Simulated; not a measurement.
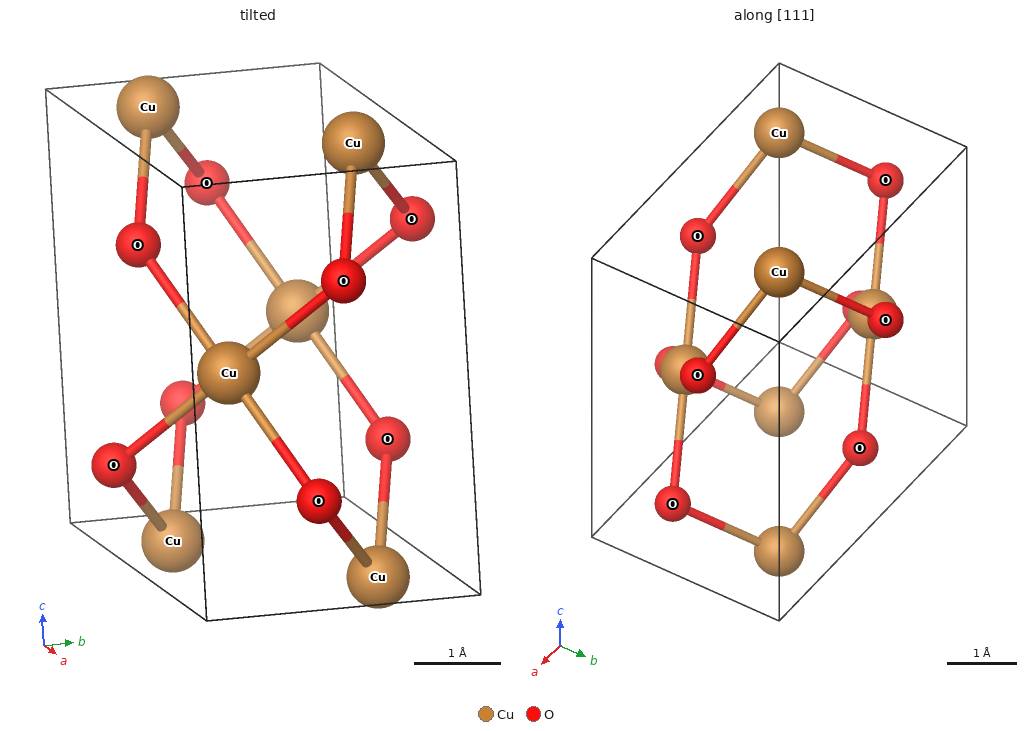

Ball-and-stick model, viewed slightly off an axis and along [111]. The outline marks the conventional unit cell. Cell: a = 4.684 Å, b = 3.423 Å, c = 5.129 Å, α = 90.00°, β = 99.54°, γ = 90.00°.

Formula: CuO. Space group: C2/c (No. 15). Lattice: base-centred monoclinic. In the cell are 4 Cu, 4 O, which makes 4 formula units. Cu is linked to four O in a distorted square planar arrangement at about 1.9 to 2.0 Å. Each O atom is coordinated by four Cu at about 1.9 to 2.0 Å. Not all metal-metal contacts are counted. The bonds build a three-dimensional framework.

The initial geometry was a structure as deposited in the Crystallography Open Database. The atoms were relaxed in a fixed cell with DFT, PBE, plane-wave PAW, scalar-relativistic.

At this level of theory the cell isn't at rest (compressed, at 7 GPa), so its distances can differ from those at equilibrium, the more so the softer the solid.

Timing: the run behind this (4 atoms in its input) needed 82 s on 4 threads of Arm Neoverse V2, with a peak memory of 1.8 GiB. The host was shared with other jobs. The program was a development build.
